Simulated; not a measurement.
# Band-structure calculation, with input and output: VRu

The run: band-structure calculation of VRu (P4/mmm, 2 atoms in the cell). Method and program: DFT PBE, scalar-relativistic, plane waves, PAW, spin-polarised.

The structure derives from an entry of the Crystallography Open Database. It belongs to a series of runs on one base structure; here: exchange couplings, spin waves and anisotropy by the force theorem. Figures and captions count atoms from 1; the log counts them from 0 in places.

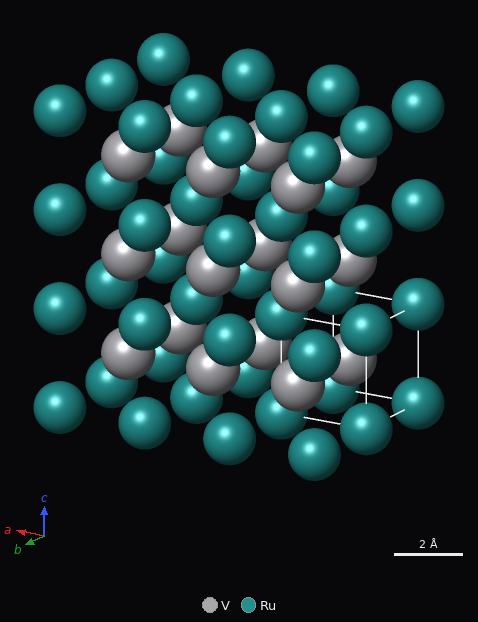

Figure 1. The structure as given in the input (spheres-only view of the cell of the calculation, repeated 3 × 2 × 3, seen at an oblique angle). An atom can appear more than once, as a periodic image.

Input:
```yaml
crystal:
  lattice:
    - [2.9599983965, 0.0, 0.0]
    - [0.0, 2.9599983965, 0.0]
    - [0.0, 0.0, 3.089998326]
  atoms:
    - { symbol: V, position: [0.5, 0.5, 0.5], spin: 0.56 }
    - { symbol: Ru, position: [0.0, 0.0, 0.0] }
basis:
  ecutwfc: 420
  ecutrho_ratio: 4
kpoints:
  mp_grid: { grid: [10, 10, 10] }
  band_path:
    path:
      - [[0.0, 0.0, 0.0], [0.0, 0.5, 0.0], [0.5, 0.5, 0.0], [0.0, 0.0, 0.0], [0.0, 0.0, 0.5], [0.0, 0.5, 0.5], [0.5, 0.5, 0.5], [0.0, 0.0, 0.5]]
      - [[0.0, 0.5, 0.0], [0.0, 0.5, 0.5]]
      - [[0.5, 0.5, 0.0], [0.5, 0.5, 0.5]]
    npoints: 6
hamiltonian:
  xc: pbe
scf:
  occupations: { method: gaussian, width: 0.05 }
  lower_state_search: "off"
output:
  forces: true
  stress: true
  eigenvalues: true
  populations: true
  eigenstates:
    nscf_kmesh: { grid: [10, 10, 10] }
    top_band: c34
    exchange_couplings: { magnetic: [{ site: 0 }] }
    magnetocrystalline_anisotropy: {}
magnetization:
  spin_polarized: true
checkpoint:
  read: start.run
  write: ck
  compress: false
  write_wavefunctions: false
  write_every: 100000
```

Launched with:
```bash
dft run input.yaml --threads 4 --pin off --max-ram 9216MiB --backend cpu --events-out ev --progress --plain --runs-dir out
```

What the program printed:
```
Warning: checkpoint.read: spin seed differs: saved ab871dd94175…, current 2aed340927e3…; the loaded state replaces the seed-built initial guess (but the starting_ns of a DFT+U solve that opens without the state's occupation matrices), so the run may converge into the producing seed's basin, or, where the symmetry group that follows from this deck's starting moments and starting_ns does not hold the saved magnetisation, lose that magnetisation at its first build. Where atoms have moved since the state was saved, this difference can also decide whether moments are moved with them. A self-consistent run of this deck without the state starts from its starting moments and, under a DFT+U term, its starting_ns
Engine: dft, aarch64-unknown-linux-gnu
Pseudopotentials: kind: paw
Pseudopotential: V, paw, valence charge 13, recommended cutoff 420 eV (normal), V.paw
Pseudopotential: Ru, paw, valence charge 16, recommended cutoff 420 eV (normal), Ru.paw
Functional definition: PBE
  parameter kappa = 0.804
  parameter beta = 0.06672455060314922
  exchange = pbe_x(kappa = kappa, mu = beta*pi^2/3)
  correlation = pbe_c(beta = beta)
Crystal: 2 atoms, lattice volume = 27.073 Å³
Basis set: ecut = 420 eV, 511 PW (Γ), exchange–correlation on 40×40×48 points (8 copies of the dense FFT grid, shifted against one another)
Bands: 19, of which v1, the nominal top of the filled ones, is band 15 counted from 1 (14 counted from 0)
Symmetry: 16 space group operations
Space group: P4/mmm (ITA 123), of the structure as read, at distance tolerance 3.0e-5 Å
Magnetic group: BNS 123.339 (UNI 999), of the structure as read, at distance tolerance 3.0e-5 Å
k-points: 126 of 1000
Non-local potential: V, projectors of the file, l = 0: 3, l = 1: 2, l = 2: 3, l = 3: 1
Non-local potential: Ru, projectors of the file, l = 0: 3, l = 1: 2, l = 2: 2, l = 3: 1
PAW form: soft (Blöchl's): semilocal exchange-correlation on the pseudo side does not see the compensation charge
PAW one-centre angular grid: V, 590 points (default); XC on 64 Gauss nodes
PAW one-centre angular grid: Ru, 590 points (default); XC on 64 Gauss nodes
Initial density: read from a saved state, or passed on in memory by an earlier SCF of this step, an earlier step, the calling program or the single point that the run made first
Stability of the state it starts from, as read at its close in the collinear treatment: not read negative (Ritz values of 1 − χ₀K, real part plus size of imaginary part, from 0.37 to 0.38, by its mixing steps under the symmetry group of the SCF that read it); its run was given moments
Starting moments: Σ|m| = 0.56 μB on 1 of 2 sites; this step starts from the density that it was given
Initial wavefunctions: pseudopotential atomic-orbital guess
Functional: x = pbe(κ = 0.804, μ = 0.2195149727645171), c = pbe(β = 0.06672455060314922)
iter 1 solved again at ethr=9.13e-8 eV; its pass at ethr=3.10e-3 eV (dr2=2.65e-5 eV) is discarded
SCF iter   1: F=—  HF=-8791.539482 eV  |F-HF|=—  |Δ(HF+E_count)|=         —  Δρ=1.42e-3 (↑1.29e-3 ↓1.42e-3)  dr2=2.57e-5  dr2_m=4.41e-4  M=0.525 μB ∫|m|=0.606 μB  β_m=0.30  ethr=9.13e-8  ⟨swp⟩=3.0  Hψ=33293  notcnv=0
preconditioner: auto → none  [metal: Δε(μ)=0.004 eV  Ē_g=4.522 eV  σ=0.050 eV  W_gap=0.04  n_scr=6 (ndim 8)  ℏωp=25.7 eV  f_vac=0.000  D(μ)=3.32/eV (n_scr^D=40)]
SCF iter   2: F=—  HF=-8791.539580 eV  |F-HF|=—  |Δ(HF+E_count)|=   9.78e-5  Δρ=1.38e-3 (↑1.38e-3 ↓1.20e-3)  dr2=4.31e-5  dr2_m=4.01e-4  M=0.519 μB ∫|m|=0.600 μB  β_m=0.65  ethr=8.86e-8  ⟨swp⟩=2.2  Hψ=7020  notcnv=0
SCF iter   3: F=—  HF=-8791.539853 eV  |F-HF|=—  |Δ(HF+E_count)|=   2.73e-4  Δρ=1.76e-3 (↑8.05e-4 ↓1.76e-3)  dr2=1.47e-3  dr2_m=2.46e-4  M=0.507 μB ∫|m|=0.590 μB  β_m=0.18  ethr=8.86e-8  ⟨swp⟩=2.0  Hψ=8274  notcnv=0  recentre
SCF iter   4: F=—  HF=-8791.539765 eV  |F-HF|=—  |Δ(HF+E_count)|=   8.86e-5  Δρ=1.13e-3 (↑1.13e-3 ↓1.12e-3)  dr2=3.04e-5  dr2_m=3.03e-4  M=0.504 μB ∫|m|=0.585 μB  β_m=0.27  ethr=8.86e-8  ⟨swp⟩=2.0  Hψ=8505  notcnv=0
SCF iter   5: F=—  HF=-8791.540121 eV  |F-HF|=—  |Δ(HF+E_count)|=   3.56e-4  Δρ=8.04e-4 (↑8.04e-4 ↓7.23e-4)  dr2=7.85e-6  dr2_m=1.41e-4  M=0.464 μB ∫|m|=0.541 μB  β_m=0.48  ethr=8.86e-8  ⟨swp⟩=2.2  Hψ=8343  notcnv=0
SCF iter   6: F=—  HF=-8791.540393 eV  |F-HF|=—  |Δ(HF+E_count)|=   2.72e-4  Δρ=4.71e-4 (↑4.71e-4 ↓4.12e-4)  dr2=1.35e-5  dr2_m=4.53e-5  M=0.408 μB ∫|m|=0.474 μB  β_m=0.68  ethr=2.71e-8  ⟨swp⟩=2.9  Hψ=9199  notcnv=0
SCF iter   7: F=—  HF=-8791.540497 eV  |F-HF|=—  |Δ(HF+E_count)|=   1.04e-4  Δρ=2.37e-4 (↑2.37e-4 ↓2.34e-4)  dr2=5.90e-6  dr2_m=1.08e-5  M=0.391 μB ∫|m|=0.446 μB  β_m=0.72  ethr=2.71e-8  ⟨swp⟩=2.4  Hψ=8683  notcnv=0
SCF iter   8: F=—  HF=-8791.540515 eV  |F-HF|=—  |Δ(HF+E_count)|=   1.87e-5  Δρ=7.81e-5 (↑7.81e-5 ↓5.96e-5)  dr2=7.60e-7  dr2_m=9.92e-7  M=0.372 μB ∫|m|=0.423 μB  β_m=0.75  ethr=2.04e-8  ⟨swp⟩=2.0  Hψ=8268  notcnv=0
SCF iter   9: F=—  HF=-8791.540517 eV  |F-HF|=—  |Δ(HF+E_count)|=   1.46e-6  Δρ=3.67e-5 (↑3.67e-5 ↓2.92e-5)  dr2=1.47e-7  dr2_m=2.33e-7  M=0.369 μB ∫|m|=0.418 μB  β_m=0.80  ethr=2.62e-9  ⟨swp⟩=2.0  Hψ=8255  notcnv=0
iter 10 did not close the SCF: its close was put off for a magnetic moment that had not settled (scf_convergence_deferred on its scf_iter line)
SCF iter  10: F=-8791.540517 eV  HF=-8791.540517 eV  |F-HF|=5.58e-8  |Δ(HF+E_count)|=   3.08e-7  Δρ=1.37e-5 (↑1.37e-5 ↓9.52e-6)  dr2=7.92e-8  dr2_m=2.05e-8  M=0.369 μB ∫|m|=0.419 μB  β_m=0.88  ethr=3.45e-10  ⟨swp⟩=5.0  Hψ=20811  notcnv=0
SCF iter  11: F=—  HF=-8791.540517 eV  |F-HF|=—  |Δ(HF+E_count)|=   9.49e-8  Δρ=2.89e-5 (↑2.89e-5 ↓2.39e-5)  dr2=1.05e-6  dr2_m=9.73e-9  M=0.369 μB ∫|m|=0.419 μB  β_m=0.57  ethr=2.73e-10  ⟨swp⟩=2.0  Hψ=8085  notcnv=0  recentre
iter 12 did not close the SCF: its close was put off for a magnetic moment that had not settled (scf_convergence_deferred on its scf_iter line)
SCF iter  12: F=-8791.540517 eV  HF=-8791.540517 eV  |F-HF|=2.25e-9  |Δ(HF+E_count)|=   7.69e-8  Δρ=4.60e-6 (↑4.60e-6 ↓3.03e-6)  dr2=5.01e-9  dr2_m=2.43e-9  M=0.370 μB ∫|m|=0.419 μB  β_m=0.78  ethr=2.73e-10  ⟨swp⟩=2.0  Hψ=15170  notcnv=0
iter 13 did not close the SCF: its close was put off for a magnetic moment that had not settled (scf_convergence_deferred on its scf_iter line)
SCF iter  13: F=-8791.540517 eV  HF=-8791.540517 eV  |F-HF|=1.09e-9  |Δ(HF+E_count)|=   3.03e-9  Δρ=1.88e-6 (↑1.26e-6 ↓1.88e-6)  dr2=1.64e-9  dr2_m=3.06e-10  M=0.370 μB ∫|m|=0.419 μB  β_m=0.74  ethr=1.73e-11  ⟨swp⟩=1.7  Hψ=13264  notcnv=0
SCF iter  14: F=-8791.540517 eV  HF=-8791.540517 eV  |F-HF|=9.09e-12  |Δ(HF+E_count)|=  2.40e-10  Δρ=4.28e-7 (↑4.28e-7 ↓4.03e-7)  dr2=4.32e-11  dr2_m=2.80e-11  M=0.370 μB ∫|m|=0.419 μB  ethr=5.65e-12  ⟨swp⟩=1.3  Hψ=13753  notcnv=0
SCF 1 converged in 14 iterations: F = -8791.540517 eV  dr2 = 4.32e-11
  greatest PAW one-centre occupation: 1.000 electrons in one spin orbital (limit 2), on the V atom at site 0 (counted from 0), in its partial waves of l = 0
```

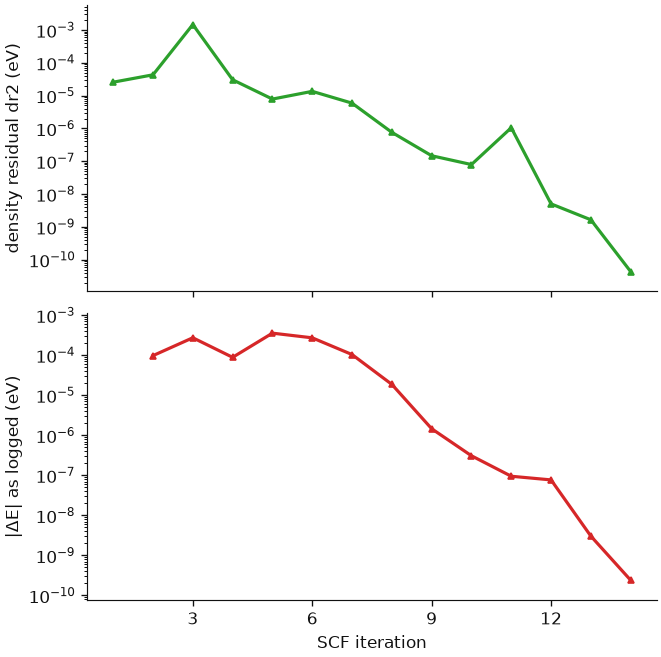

Figure 2. Convergence of the self-consistent field: density residual dr2 and size of the energy change against the SCF iteration. The residual falls unevenly and jumps up by a factor of two or more 2 times on the way down.

```
NSCF: frozen V_eff on 57 k-points
NSCF: frozen V_eff on 126 k-points
Magnetocrystalline anisotropy: 0 of 126 k-points coupled
Magnetocrystalline anisotropy: 64 of 126 k-points coupled
Magnetocrystalline anisotropy: 126 of 126 k-points coupled
Exchange couplings: 0 of 2 parts done
Exchange couplings: 1 of 2 parts done
Exchange couplings: 0 of 5 parts done
Exchange couplings: 1 of 5 parts done
Exchange couplings: 2 of 5 parts done
Exchange couplings: 3 of 5 parts done
Exchange couplings: 4 of 5 parts done
SCF converged after 14 iterations
Magnetization: 0.3696 μB (14.6848 up, 14.3152 down)
Absolute magnetization: 0.4219 μB (∫|ρ↑−ρ↓|, with the PAW one-centre terms)
Spin contamination: 0.0054 ħ² per cell (⟨S²⟩ above its minimum at these occupations)
Per-site moments (μB) at R_I (Å): [(0.339085512063654, 1.0731199723020513), (-0.009165541845678358, 1.0731199723020513)]
Free energy (F): -8791.540517 eV
Harris-Foulkes:  -8791.540517 eV  (|F-HF|=9.09e-12)
Internal energy: -8791.536711 eV  (E = F + TS)
E sigma→0 (E₀):  -8791.538614 eV
Entropy (-TS):   -0.003806 eV (-1.903 meV/atom)
Fermi energy:    20.672323 eV
--- Per-component energies (eV) ---
  E_band       = -209.407622
  E_kinetic    = 850.439294
  E_local      = -2173.091421  (includes V_loc(G=0)·N_el)
  E_nonlocal   = 296.236174
  E_hartree    = 820.108705
  E_xc         = -321.448907
  E_vxc        = -405.187154  (∫ρ·V_xc dr)
  E_paw        = -4572.646998  (= ΣΔE_a)
  E_vpaw       = -418.021737  (= ΣTr[D̂ρ^β])
  E_aug_tail   = 0.000094  (compensation charges beyond the density's cutoff)
  E_ewald      = -3691.133652
  E_smearing   = -0.003806  (= −TS)
  E_closure    = -0.000000  (closes the sum)
  Σ components = -8791.540517   (vs F -8791.540517, Δ=0.00e0)
--- Forces (eV/Å), atoms counted from 1 ---
  atom   1  V      0.00000000    -0.00000000    -0.00000000
  atom   2  Ru    -0.00000000     0.00000000     0.00000000
  max |Σ_I F_I| component: 8.72e-29 eV/Å
--- Stress (GPa, compression-positive) ---
        2.130074      -0.000000       0.000000
       -0.000000       2.130074      -0.000000
        0.000000      -0.000000      -1.315090
  P = ⅓ Tr σ = 0.9817 GPa (9.817 kbar)
--- Band table (eV; the first three rows and the last of 252) ---
  k-point 0 ↑: bands = ["-52.5241", "-44.3188", "-22.5125", "-22.4276", "-22.4276", "-18.0683", "-18.0381", "-18.0381", "12.6902", "14.9854", "15.0749", "18.4459", "18.4459", "18.8417", "21.0235", "21.4564", "22.7190", "22.7945", "22.7945"]
  k-point 1 ↑: bands = ["-52.5230", "-44.3183", "-22.5232", "-22.4247", "-22.4247", "-18.0836", "-18.0401", "-18.0401", "12.8909", "15.1245", "15.1712", "18.4441", "18.4441", "18.9117", "20.8488", "21.4912", "22.4932", "22.4932", "22.6174"]
  k-point 2 ↑: bands = ["-52.5200", "-44.3171", "-22.5511", "-22.4173", "-22.4173", "-18.1233", "-18.0454", "-18.0454", "13.4604", "15.4512", "15.5051", "18.4510", "18.4510", "19.1146", "20.3674", "21.5804", "21.8044", "21.8044", "22.3325"]
  k-point 125 ↓: bands = ["-52.4837", "-43.9239", "-22.5993", "-22.5993", "-22.5933", "-17.8838", "-17.8838", "-17.8359", "16.3697", "16.5621", "16.5621", "18.5220", "18.7551", "18.7551", "20.8423", "21.1804", "22.3000", "22.5085", "30.1418"]
--- Löwdin populations: 2 sites ---
  site symbol       q [e]    m [muB]
     0      V     12.6159     0.3923
     1     Ru     16.1380    -0.0255
  spilling = 0.008487 (of n_electrons = 29.000000)
```

File populations.tsv:
```
# site	symbol	l	j	q_up	q_dn
# orbitals = lowdin
# n_electrons = 29.000000
# spilling = 0.008487
0	V	0_3S	-	0.992035	0.992120
0	V	0_4S	-	0.397079	0.394206
0	V	1_3P	-	2.996534	2.996593
0	V	2_3D	-	2.118442	1.728864
1	Ru	0_4S	-	0.977041	0.976744
1	Ru	0_5S	-	0.423896	0.428024
1	Ru	1_4P	-	2.995634	2.994790
1	Ru	2_4D	-	3.659704	3.682175
```

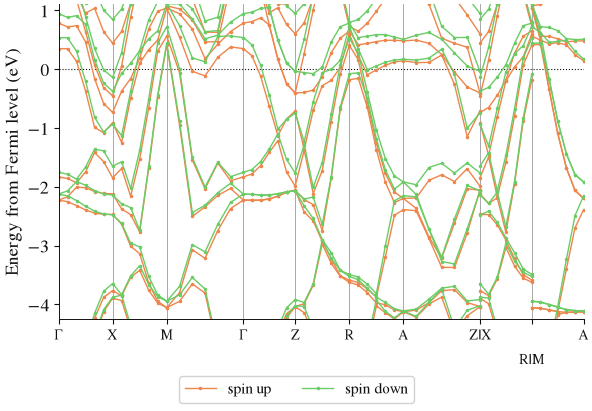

Figure 3. Band structure along Γ–X–M–Γ–Z–R–A–Z|X–R|M–A, with energies from the Fermi level. Bands cross the Fermi level: a metal at this level of theory.

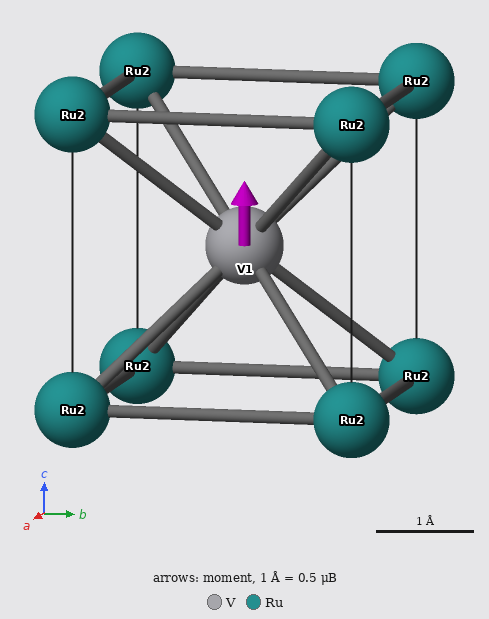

Figure 4. Magnetic moments of the sites as pink arrows (ball-and-stick view of the cell of the calculation, seen slightly off an axis; atoms are numbered from 1 in the order of the input); small moments hardly show. The run is collinear, so the axis drawn is arbitrary. Site moments: V1 (0.34 μB). They are counted near the atoms and needn't add up to the moment of the cell.

Key numbers:

| quantity | value |
| --- | --- |
| outcome | converged |
| space group (tolerance 0.01 Å) | P4/mmm (123) |
| electrons treated | 29 |
| free energy | −8791.5405 eV |
| Fermi energy | 20.672 eV |
| gap on the k-point mesh | none (metallic) |
| net moment of the cell | 0.37 μB |
| integrated absolute moment | 0.42 μB |
| pressure | 0.98 GPa |
| largest force (length of the vector) | under 0.001 eV/Å |
| hardware | 4 threads of Arm Neoverse V2, 24 GiB of memory available, shared host |
| wall time | 78 s (CPU time 5.1 min) |
| peak memory | 0.92 GiB |
